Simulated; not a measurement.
**Magnetic state of EuMn2As2 from several starts**

Does EuMn2As2 prefer parallel or opposed moments?

Calculated with an electronic-structure code; PBE with U = 6 eV on Eu f; plane-wave spin-polarised DFT, collinear, default PAW files, self-consistent single point.

## (1) The starting structure

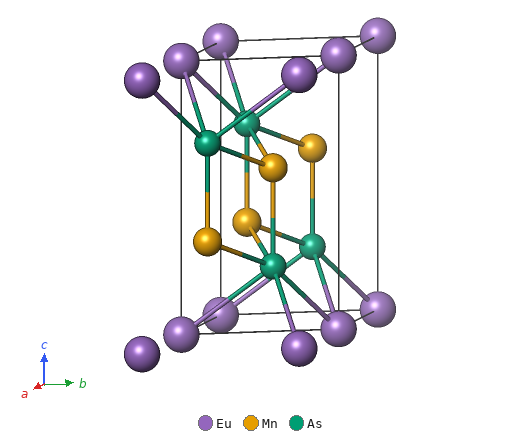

Start, viewed slightly off an axis; europium purple, manganese orange, arsenic teal. 2×1×1 cells are drawn. Bonds to atoms that aren't drawn are left out. Some periodic images of atoms are drawn too.

## (2) Start 1: ferro +++

The density is converged from the given moments; the state reached depends on that start.

All moments start parallel, the simplest order.

input.yaml

```yaml
crystal:
  lattice:
    - [4.287, 0.0, 0.0]
    - [-2.1435, 3.712650906, 0.0]
    - [0.0, 0.0, 7.225]
  atoms:
    - { symbol: Eu, position: [0.0, 0.0, 0.0], spin: 7.0 }
    - { symbol: Mn, position: [0.3333333333, 0.6666666667, 0.62], spin: 3.5 }
    - { symbol: Mn, position: [0.6666666667, 0.3333333333, 0.38], spin: 3.5 }
    - { symbol: As, position: [0.3333333333, 0.6666666667, 0.26] }
    - { symbol: As, position: [0.6666666667, 0.3333333333, 0.74] }
magnetization:
  spin_polarized: true
kpoints:
  mp_grid: { grid: [10, 10, 6] }
hamiltonian:
  xc: pbe
  hubbard: { sites: [{ species: Eu, l: f, u_eff: 6.0 }] }
scf:
  occupations: { method: fermi_dirac, width: 0.1 }
  lower_state_search: "off"
checkpoint:
  write: ground.run
  compress: false
  write_wavefunctions: false
  write_every: 100000
```

Command:

```bash
> dft run input.yaml --threads 4 --pin off --max-ram 8192MiB --backend cpu --events-out ev --progress --plain --runs-dir out
```

Numbers of over 12 decimals in the logs are rounded to 6 here.

Output:

```text
Eu: projections on atomic orbitals take those of the free atom [Kr 4d10] 4f7 5s2 5p6 5d0 6s2, of charge +0.00 (hamiltonian.pseudopotentials.projection_atoms); the dataset's partial waves leave at most 1.0e-3 of an orbital's norm unspanned inside its sphere
Mn: projections on atomic orbitals take those of the free atom [Ne] 3s2 3p6 3d5 4s2, of charge +0.00 (hamiltonian.pseudopotentials.projection_atoms); the dataset's partial waves leave at most 9.0e-7 of an orbital's norm unspanned inside its sphere
As: projections on atomic orbitals take those of the free atom [Ar] 3d10 4s2 4p3, of charge +0.00 (hamiltonian.pseudopotentials.projection_atoms); the dataset's partial waves leave at most 1.7e-6 of an orbital's norm unspanned inside its sphere
Engine: dft, aarch64-unknown-linux-gnu
Pseudopotentials: kind: paw
Pseudopotential: Eu, paw, valence charge 17, recommended cutoff 420 eV (normal), Eu.paw
Pseudopotential: Mn, paw, valence charge 15, recommended cutoff 420 eV (normal), Mn.paw
Pseudopotential: As, paw, valence charge 15, recommended cutoff 420 eV (normal), As.paw
Functional definition: PBE
  parameter kappa = 0.804
  parameter beta = 0.066725
  exchange = pbe_x(kappa = kappa, mu = beta*pi^2/3)
  correlation = pbe_c(beta = beta)
Crystal: 5 atoms, lattice volume = 114.994 Å³
Basis set: ecut = 420 eV, 2251 PW (Γ)
Bands: 55, of which v1, the nominal top of the filled ones, is band 39 counted from 1 (38 counted from 0)
Symmetry: 12 space group operations
Space group: P-3m1 (ITA 164), of the structure as read, at distance tolerance 4.9e-5 Å
Magnetic group: BNS 164.85 (UNI 1315), of the structure as read, at distance tolerance 4.9e-5 Å
k-points: 72 of 600
Non-local potential: Eu, projectors of the file, l = 0: 3, l = 1: 2, l = 2: 2, l = 3: 3
Non-local potential: Mn, projectors of the file, l = 0: 3, l = 1: 2, l = 2: 3, l = 3: 1
Non-local potential: As, projectors of the file, l = 0: 2, l = 1: 2, l = 2: 3, l = 3: 1
PAW form: soft (Blöchl's): semilocal exchange-correlation on the pseudo side does not see the compensation charge
PAW one-centre angular grid: Eu, 590 points (default); XC on 64 Gauss nodes
PAW one-centre angular grid: Mn, 590 points (default); XC on 64 Gauss nodes
PAW one-centre angular grid: As, 590 points (default); XC on 64 Gauss nodes
Initial density: superposition of atomic densities (chi_scale 0.1, normalization cell)
Starting moments: Σ|m| = 14 μB on 3 of 5 sites
Initial wavefunctions: pseudopotential atomic-orbital guess
Functional: x = pbe(κ = 0.804, μ = 0.219515), c = pbe(β = 0.066725)
SCF iter   1: F=—  HF=-26275.969542 eV  |F-HF|=—  |Δ(HF+E_count)|=         —  Δρ=1.92e-1 (↑1.92e-1 ↓1.45e-1)  dr2=3.43e0  dr2_m=2.96e1  M=14.868 μB ∫|m|=15.138 μB  β_m=1.00  ethr=3.10e-3  ⟨swp⟩=5.8  Hψ=25803  notcnv=0  defer=32
preconditioner: auto → Kerker (q_TF=auto, 2.552 Å⁻¹)  [metal: Δε(μ)=0.001 eV  Ē_g=9.650 eV  σ=0.100 eV  W_gap=0.00  n_scr=34 (ndim 8)  ℏωp=21.6 eV  f_vac=0.002  D(μ)=6.99/eV (n_scr^D=66)]
spin=Collinear: Kerker preconditioning applied to the charge; magnetization (m = ρ↑ − ρ↓) channel mixes plain (no charge-response kernel on spin).
SCF iter   2: F=—  HF=-26268.562748 eV  |F-HF|=—  |Δ(HF+E_count)|=    7.41e0  Δρ=3.59e-2 (↑3.59e-2 ↓1.85e-2)  dr2=9.83e-1  dr2_m=6.57e-1  M=15.076 μB ∫|m|=15.430 μB  β_m=1.00  ethr=3.10e-3  ⟨swp⟩=3.0  Hψ=18502  notcnv=0  defer=702
SCF iter   3: F=—  HF=-26272.928277 eV  |F-HF|=—  |Δ(HF+E_count)|=    4.37e0  Δρ=1.18e-2 (↑1.18e-2 ↓7.52e-3)  dr2=4.60e-1  dr2_m=2.36e-2  M=15.170 μB ∫|m|=15.527 μB  β_m=1.00  ethr=1.28e-3  ⟨swp⟩=3.2  Hψ=14522  notcnv=0  defer=701
SCF iter   4: F=—  HF=-26274.691590 eV  |F-HF|=—  |Δ(HF+E_count)|=    1.76e0  Δρ=1.16e-2 (↑1.16e-2 ↓2.67e-3)  dr2=1.27e-1  dr2_m=3.60e-2  M=15.098 μB ∫|m|=15.475 μB  β_m=0.30  ethr=5.97e-4  ⟨swp⟩=3.4  Hψ=14382  notcnv=0  defer=685
SCF iter   5: F=—  HF=-26276.947799 eV  |F-HF|=—  |Δ(HF+E_count)|=    2.26e0  Δρ=6.42e-3 (↑6.05e-3 ↓6.42e-3)  dr2=1.95e-1  dr2_m=9.73e-3  M=15.302 μB ∫|m|=15.648 μB  β_m=1.00  ethr=1.65e-4  ⟨swp⟩=2.8  Hψ=15424  notcnv=0  defer=676
SCF iter   6: F=—  HF=-26277.689377 eV  |F-HF|=—  |Δ(HF+E_count)|=   7.42e-1  Δρ=3.64e-3 (↑3.64e-3 ↓3.29e-3)  dr2=5.81e-2  dr2_m=1.55e-3  M=15.338 μB ∫|m|=15.683 μB  β_m=1.00  ethr=1.65e-4  ⟨swp⟩=2.5  Hψ=14392  notcnv=0  defer=678
SCF iter   7: F=—  HF=-26278.103219 eV  |F-HF|=—  |Δ(HF+E_count)|=   4.14e-1  Δρ=3.31e-3 (↑3.31e-3 ↓1.60e-3)  dr2=1.82e-2  dr2_m=1.74e-3  M=15.339 μB ∫|m|=15.685 μB  β_m=1.00  ethr=7.54e-5  ⟨swp⟩=2.4  Hψ=13380  notcnv=0  defer=674
SCF iter   8: F=—  HF=-26278.238452 eV  |F-HF|=—  |Δ(HF+E_count)|=   1.35e-1  Δρ=1.05e-3 (↑1.05e-3 ↓7.45e-4)  dr2=1.56e-3  dr2_m=3.78e-4  M=15.342 μB ∫|m|=15.686 μB  β_m=0.30  ethr=2.37e-5  ⟨swp⟩=2.1  Hψ=13958  notcnv=0  defer=674
Mixer restart at iter 8: flushing history
spin-set hold released at iteration 8 (site moments contracting): the magnetisation degrees of freedom join the quasi-Newton model from the next iteration; the mixer history was flushed
SCF iter   9: F=—  HF=-26278.298728 eV  |F-HF|=—  |Δ(HF+E_count)|=   6.03e-2  Δρ=9.70e-4 (↑9.57e-4 ↓9.70e-4)  dr2=1.48e-3  dr2_m=6.47e-4  M=15.362 μB ∫|m|=15.703 μB  β_m=0.65  ethr=2.03e-6  ⟨swp⟩=2.9  Hψ=13304  notcnv=0  defer=672
SCF iter  10: F=—  HF=-26278.360256 eV  |F-HF|=—  |Δ(HF+E_count)|=   6.15e-2  Δρ=1.00e-3 (↑1.00e-3 ↓9.15e-4)  dr2=8.43e-4  dr2_m=9.13e-4  M=15.428 μB ∫|m|=15.757 μB  β_m=0.82  ethr=1.92e-6  ⟨swp⟩=3.0  Hψ=13725  notcnv=0  defer=672
SCF iter  11: F=—  HF=-26278.360627 eV  |F-HF|=—  |Δ(HF+E_count)|=   3.72e-4  Δρ=5.95e-4 (↑2.18e-4 ↓5.95e-4)  dr2=1.20e-3  dr2_m=6.72e-5  M=15.463 μB ∫|m|=15.786 μB  β_m=0.80  ethr=1.10e-6  ⟨swp⟩=2.0  Hψ=11568  notcnv=0  defer=670
SCF iter  12: F=—  HF=-26278.360610 eV  |F-HF|=—  |Δ(HF+E_count)|=   1.75e-5  Δρ=3.88e-4 (↑3.88e-4 ↓3.32e-4)  dr2=4.64e-4  dr2_m=3.79e-6  M=15.456 μB ∫|m|=15.779 μB  β_m=0.64  ethr=1.10e-6  ⟨swp⟩=2.0  Hψ=12804  notcnv=0  defer=665
SCF iter  13: F=—  HF=-26278.360532 eV  |F-HF|=—  |Δ(HF+E_count)|=   7.81e-5  Δρ=7.33e-5 (↑5.70e-5 ↓7.33e-5)  dr2=3.55e-5  dr2_m=1.30e-6  M=15.464 μB ∫|m|=15.785 μB  β_m=0.82  ethr=6.03e-7  ⟨swp⟩=2.1  Hψ=9509  notcnv=0  defer=658
SCF iter  14: F=—  HF=-26278.360535 eV  |F-HF|=—  |Δ(HF+E_count)|=   3.70e-6  Δρ=4.79e-5 (↑4.79e-5 ↓2.52e-5)  dr2=8.98e-6  dr2_m=6.19e-7  M=15.464 μB ∫|m|=15.786 μB  β_m=0.66  ethr=4.61e-8  ⟨swp⟩=2.0  Hψ=12345  notcnv=0  defer=658
SCF iter  15: F=—  HF=-26278.360532 eV  |F-HF|=—  |Δ(HF+E_count)|=   2.92e-6  Δρ=1.78e-5 (↑1.78e-5 ↓1.33e-5)  dr2=2.37e-6  dr2_m=8.33e-8  M=15.464 μB ∫|m|=15.786 μB  β_m=0.78  ethr=1.17e-8  ⟨swp⟩=2.5  Hψ=12538  notcnv=0  defer=657
SCF iter  16: F=—  HF=-26278.360533 eV  |F-HF|=—  |Δ(HF+E_count)|=   2.00e-7  Δρ=1.82e-5 (↑1.82e-5 ↓6.30e-6)  dr2=4.61e-7  dr2_m=1.11e-7  M=15.464 μB ∫|m|=15.785 μB  β_m=0.67  ethr=3.08e-9  ⟨swp⟩=2.4  Hψ=10978  notcnv=0  defer=657
SCF iter  17: F=-26278.360533 eV  HF=-26278.360533 eV  |F-HF|=1.71e-8  |Δ(HF+E_count)|=   1.02e-7  Δρ=4.40e-6 (↑3.22e-6 ↓4.40e-6)  dr2=7.70e-8  dr2_m=4.79e-9  M=15.463 μB ∫|m|=15.785 μB  ethr=1.30e-10  ⟨swp⟩=10.5  Hψ=34068  notcnv=0
SCF 1 converged in 17 iterations: F = -26278.360533 eV  dr2 = 7.70e-8
  greatest PAW one-centre occupation: 1.002 electrons in one spin orbital (limit 2), on the Mn atom at site 2 (counted from 0), in its partial waves of l = 1
SCF converged after 17 iterations
Magnetization: 15.4632 μB (46.2316 up, 30.7684 down)
Absolute magnetization: 15.7843 μB (∫|ρ↑−ρ↓|, with the PAW one-centre terms)
Spin contamination: 0.1966 ħ² per cell (⟨S²⟩ above its minimum at these occupations)
Per-site moments (μB) at R_I (Å): [(6.936433, 1.281733), (3.810901, 1.072913), (3.810901, 1.072913), (-0.060103, 1.072913), (-0.060103, 1.072913)]
Free energy (F): -26278.360533 eV
Harris-Foulkes:  -26278.360533 eV  (|F-HF|=1.71e-8)
Internal energy: -26278.190975 eV  (E = F + TS)
E sigma→0 (E₀):  -26278.275754 eV
Entropy (-TS):   -0.169557 eV (-33.911 meV/atom)
Fermi energy:    10.698919 eV
--- Per-component energies (eV) ---
  E_band       = -1072.878950
  E_kinetic    = 1157.719218
  E_local      = -10219.739261  (includes V_loc(G=0)·N_el)
  E_nonlocal   = -362.669361
  E_hartree    = 4697.591415
  E_xc         = -558.129928
  E_vxc        = -645.924616  (∫ρ·V_xc dr)
  E_hubbard    = 0.159092  (on-site DFT+U / exact-exchange correction)
  E_vhub       = -20.583265  (the Hubbard potential's part of the band-sum identity)
  E_paw        = -12672.659621  (= ΣΔE_a)
  E_vpaw       = -376.858942  (= ΣTr[D̂ρ^β])
  E_aug_tail   = -0.000005  (compensation charges beyond the density's cutoff)
  E_ewald      = -8320.462523
  E_smearing   = -0.169557  (= −TS)
  E_closure    = -0.000000  (closes the sum)
  Σ components = -26278.360533   (vs F -26278.360533, Δ=0.00e0)
Occupation matrices written to <dir>
```

It took 21 s on 4 threads of Arm Neoverse V2, shared host; peak memory 1.1 GiB.

Site moment by atom:

```csv
atom,site moment (μB)
Eu1,6.94
Mn2,3.81
Mn3,3.81
As4,-0.06
As5,-0.06
```

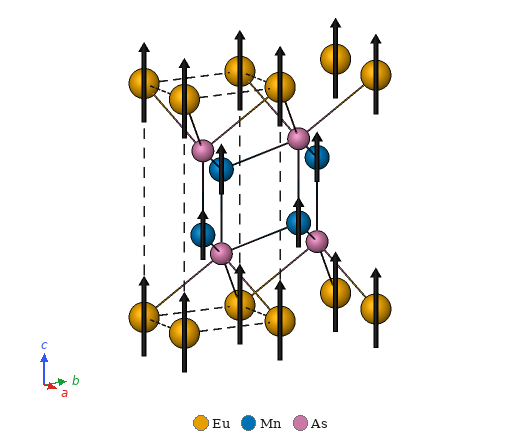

Site moment as arrows, the longest 6.94 μB. Up and down stand for the sign. Arrows give size and sign along the axis of quantisation, drawn up and down the page. Bonds to atoms that aren't drawn are left out. 1×2×1 cells are drawn. Some periodic images of atoms are drawn too.

The run ends ferromagnetic, with moments up to 6.94 μB.

## (3) Order 2, typed as antiferro q=(0,1/2,1/2) +−+−−+

Wavevectors q are in fractions of the reciprocal vectors of the first cell as typed.

Opposed moments come next.

This order needs a doubled cell of 10 atoms.

input.yaml, the sections that differ from step 2:

```yaml
crystal:
  lattice:
    - [4.287, 0.0, 0.0]
    - [-4.287, 7.425301812, 0.0]
    - [-2.1435, 3.712650906, 7.225]
  atoms:
    - { symbol: Eu, position: [0.0, 0.0, 0.0], spin: 7.0 }
    - { symbol: Eu, position: [0.0, 0.5, 0.0], spin: -7.0 }
    - { symbol: Mn, position: [0.3333333333, 0.0233333333, 0.62], spin: 3.5 }
    - { symbol: Mn, position: [0.3333333333, 0.5233333333, 0.62], spin: -3.5 }
    - { symbol: Mn, position: [0.6666666667, 0.9766666666, 0.38], spin: -3.5 }
    - { symbol: Mn, position: [0.6666666667, 0.4766666666, 0.38], spin: 3.5 }
    - { symbol: As, position: [0.3333333333, 0.2033333333, 0.26] }
    - { symbol: As, position: [0.3333333333, 0.7033333333, 0.26] }
    - { symbol: As, position: [0.6666666667, 0.7966666666, 0.74] }
    - { symbol: As, position: [0.6666666667, 0.2966666666, 0.74] }
kpoints:
  mp_grid: { grid: [10, 5, 10] }
# magnetization, hamiltonian, scf, checkpoint: as in step 2
```

Output:

```text
[...]
Crystal: 10 atoms, lattice volume = 229.988 Å³
Basis set: ecut = 420 eV, 4515 PW (Γ)
Bands: 110, of which v1, the nominal top of the filled ones, is band 77 counted from 1 (76 counted from 0)
Symmetry: 2 space group operations
[...]
k-points: 141 of 500 (time reversal used)
[...]
Starting moments: Σ|m| = 28 μB on 6 of 10 sites
Starting magnetic order: antiferromagnet; a translation exchanges its spin sublattices: spin-degenerate at every k-point
[...]
SCF iter   1: F=—  HF=-52552.922386 eV  |F-HF|=—  |Δ(HF+E_count)|=         —  Δρ=1.71e-1 (↑1.71e-1 ↓1.71e-1)  dr2=6.47e0  dr2_m=5.99e1  M=0.000 μB ∫|m|=30.243 μB  β_m=1.00  ethr=3.10e-3  ⟨swp⟩=4.7  Hψ=48469  notcnv=0  defer=947
[...]
SCF iter   2: F=—  HF=-52541.412318 eV  |F-HF|=—  |Δ(HF+E_count)|=    1.15e1  Δρ=2.83e-2 (↑2.83e-2 ↓2.83e-2)  dr2=2.34e0  dr2_m=1.22e0  M=0.000 μB ∫|m|=30.825 μB  β_m=1.00  ethr=3.10e-3  ⟨swp⟩=3.0  Hψ=39886  notcnv=0  defer=2192
[...]
spin=Collinear: Resta preconditioning applied to the charge; magnetization (m = ρ↑ − ρ↓) channel mixes plain (no charge-response kernel on spin).
SCF iter   3: F=—  HF=-52545.566517 eV  |F-HF|=—  |Δ(HF+E_count)|=    4.15e0  Δρ=8.90e-3 (↑8.90e-3 ↓8.90e-3)  dr2=7.56e-1  dr2_m=2.85e-2  M=0.000 μB ∫|m|=30.845 μB  β_m=1.00  ethr=1.52e-3  ⟨swp⟩=2.1  Hψ=25884  notcnv=0  defer=2213
[...]
SCF iter  20: F=-52557.879895 eV  HF=-52557.879895 eV  |F-HF|=6.68e-9  |Δ(HF+E_count)|=   2.96e-8  Δρ=2.61e-6 (↑2.61e-6 ↓2.61e-6)  dr2=2.67e-8  dr2_m=1.01e-8  M=0.000 μB ∫|m|=31.086 μB  ethr=6.49e-11  ⟨swp⟩=13.0  Hψ=67009  notcnv=0
SCF 1 converged in 20 iterations: F = -52557.879895 eV  dr2 = 2.67e-8
[...]
SCF converged after 20 iterations
Magnetization: 0.0000 μB (77.0000 up, 77.0000 down)
Absolute magnetization: 31.0978 μB (∫|ρ↑−ρ↓|, with the PAW one-centre terms)
[...]
Per-site moments (μB) at R_I (Å): [(6.884236, 1.281733), (-6.884236, 1.281733), (3.840855, 1.072913), (-3.840855, 1.072913), (-3.828854, 1.072913), (3.828854, 1.072913), (0.014112, 1.072913), (-0.014112, 1.072913), (0.00429068, 1.072913), (-0.00429068, 1.072913)]
Free energy (F): -52557.879895 eV
[...]
Internal energy: -52557.847506 eV  (E = F + TS)
E sigma→0 (E₀):  -52557.863700 eV
Entropy (-TS):   -0.032389 eV (-3.239 meV/atom)
Fermi energy:    10.559359 eV
[...]
Occupation matrices written to <dir>
```

It took 2.7 min on 4 threads; peak memory 4.8 GiB.

Site moment by atom:

```csv
atom,site moment (μB)
Eu1,6.88
Eu2,-6.88
Mn3,3.84
Mn4,-3.84
Mn5,-3.83
Mn6,3.83
As7,0.01
As8,-0.01
As9,0.00
As10,0.00
```

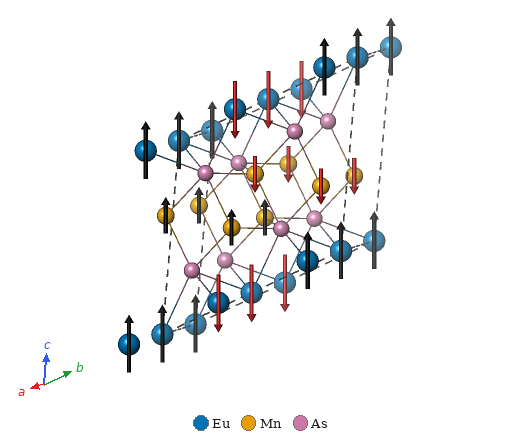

Site moment as arrows, the longest 6.88 μB. Up and down stand for the sign. Arrows give size and sign along the axis of quantisation, drawn up and down the page. The two directions have two colours. Bonds to atoms that aren't drawn are left out. 2×1×1 cells are drawn. Some periodic images of atoms are drawn too.

The run ends antiferromagnetic, with moments up to 6.88 μB, 116 meV an atom below the first run in free energy.

## (4) Order 3, typed as antiferro q=(0,1/2,0) +−+−−+

The density is converged from the given moments; the state reached depends on that start.

The cell is doubled to 10 atoms to hold this order.

This run holds the same structure in another cell (c 8.401 → 7.225 Å, α 59.3 → 90.0°, β 104.8 → 90.0°).

input.yaml, the sections that differ from step 3:

```yaml
crystal:
  lattice:
    - [4.287, 0.0, 0.0]
    - [-4.287, 7.425301812, 0.0]
    - [0.0, 0.0, 7.225]
  atoms:
    - { symbol: Eu, position: [0.0, 0.0, 0.0], spin: 7.0 }
    - { symbol: Eu, position: [0.0, 0.5, 0.0], spin: -7.0 }
    - { symbol: Mn, position: [0.3333333333, 0.3333333334, 0.62], spin: 3.5 }
    - { symbol: Mn, position: [0.3333333333, 0.8333333333, 0.62], spin: -3.5 }
    - { symbol: Mn, position: [0.6666666667, 0.1666666666, 0.38], spin: -3.5 }
    - { symbol: Mn, position: [0.6666666667, 0.6666666666, 0.38], spin: 3.5 }
    - { symbol: As, position: [0.3333333333, 0.3333333334, 0.26] }
    - { symbol: As, position: [0.3333333333, 0.8333333333, 0.26] }
    - { symbol: As, position: [0.6666666667, 0.1666666666, 0.74] }
    - { symbol: As, position: [0.6666666667, 0.6666666666, 0.74] }
kpoints:
  mp_grid: { grid: [10, 5, 6] }
# magnetization, hamiltonian, scf, checkpoint: as in step 3
```

Output:

```text
[...]
Crystal: 10 atoms, lattice volume = 229.988 Å³
Basis set: ecut = 420 eV, 4491 PW (Γ)
Bands: 110, of which v1, the nominal top of the filled ones, is band 77 counted from 1 (76 counted from 0)
Symmetry: 4 space group operations
[...]
k-points: 96 of 300
[...]
Starting moments: Σ|m| = 28 μB on 6 of 10 sites
[...]
Free energy (F): -52557.856049 eV
[...]
Internal energy: -52557.812305 eV  (E = F + TS)
E sigma→0 (E₀):  -52557.834177 eV
Entropy (-TS):   -0.043744 eV (-4.374 meV/atom)
Fermi energy:    10.551237 eV
[...]
Occupation matrices written to <dir>
[key lines of the parts left out:]
SCF converged after 21 iterations
Magnetization: 0.0000 μB (77.0000 up, 77.0000 down)
```

Elapsed: 1.9 min, on 4 threads; peak memory 3.9 GiB; 7.7 min of CPU time.

Site moment by atom:

```csv
atom,site moment (μB)
Eu1,6.89
Eu2,-6.89
Mn3,3.84
Mn4,-3.84
Mn5,-3.84
Mn6,3.84
As7,0.01
As8,-0.01
As9,-0.01
As10,0.01
```

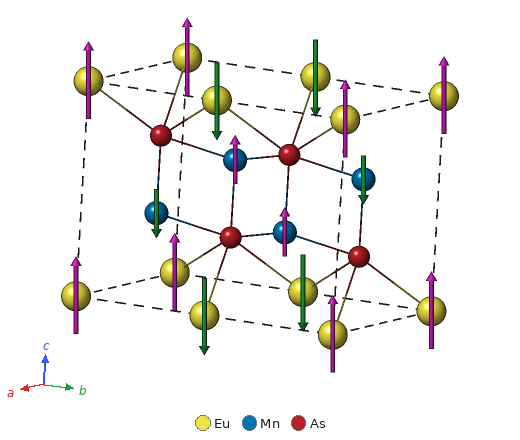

Site moment as arrows, the longest 6.89 μB. Up and down stand for the sign. Arrows give size and sign along the axis of quantisation, drawn up and down the page. The two directions have two colours. Bonds to atoms that aren't drawn are left out. Some periodic images of atoms are drawn too.

The run ends antiferromagnetic, with moments up to 6.89 μB, 113 meV an atom below the first run in free energy.

## (5) Start 4: antiferro q=(0,0,1/2) +−+−−+

The cell is doubled to 10 atoms to hold this order.

This run holds the same structure in another cell (b 8.574 → 4.287 Å, c 7.225 → 14.450 Å).

input.yaml, the sections that differ from step 4:

```yaml
crystal:
  lattice:
    - [4.287, 0.0, 0.0]
    - [-2.1435, 3.712650906, 0.0]
    - [0.0, 0.0, 14.45]
  atoms:
    - { symbol: Eu, position: [0.0, 0.0, 0.0], spin: 7.0 }
    - { symbol: Eu, position: [0.0, 0.0, 0.5], spin: -7.0 }
    - { symbol: Mn, position: [0.3333333333, 0.6666666667, 0.31], spin: 3.5 }
    - { symbol: Mn, position: [0.3333333333, 0.6666666667, 0.81], spin: -3.5 }
    - { symbol: Mn, position: [0.6666666667, 0.3333333333, 0.19], spin: -3.5 }
    - { symbol: Mn, position: [0.6666666667, 0.3333333333, 0.69], spin: 3.5 }
    - { symbol: As, position: [0.3333333333, 0.6666666667, 0.13] }
    - { symbol: As, position: [0.3333333333, 0.6666666667, 0.63] }
    - { symbol: As, position: [0.6666666667, 0.3333333333, 0.37] }
    - { symbol: As, position: [0.6666666667, 0.3333333333, 0.87] }
kpoints:
  mp_grid: { grid: [10, 10, 3] }
# magnetization, hamiltonian, scf, checkpoint: as in step 4
```

Output:

```text
[...]
Crystal: 10 atoms, lattice volume = 229.988 Å³
Basis set: ecut = 420 eV, 4483 PW (Γ)
Bands: 110, of which v1, the nominal top of the filled ones, is band 77 counted from 1 (76 counted from 0)
Symmetry: 12 space group operations
[...]
k-points: 36 of 300
[...]
Starting moments: Σ|m| = 28 μB on 6 of 10 sites
[...]
Free energy (F): -52557.997858 eV
[...]
Internal energy: -52557.909172 eV  (E = F + TS)
E sigma→0 (E₀):  -52557.953515 eV
Entropy (-TS):   -0.088686 eV (-8.869 meV/atom)
Fermi energy:    10.615599 eV
[...]
Occupation matrices written to <dir>
[key lines of the parts left out:]
SCF converged after 20 iterations
Magnetization: 0.0000 μB (77.0000 up, 77.0000 down)
```

It took 24 s on 4 threads; peak memory 1.9 GiB.

The run ends antiferromagnetic, with moments up to 6.87 μB, 128 meV an atom below the first run in free energy.

(Continued in part 2 of 2.)

[Logs and program files are shortened in this print: banners, set-up blocks, solver, clock and traceback lines can be left out without a mark of their own.]

[Logs are printed without paths, hosts, clocks, repeated set-up lines and the standing remarks that a program may print on its own settings, such as how far it seeks lower states.]

[Hosts, paths, dates, database ids (printed as entryN), source tags and the programs' standing remarks are cut or masked in the printed files.]

[Where a cell is said to come from a database of computed structures, the database is the Materials Project.]
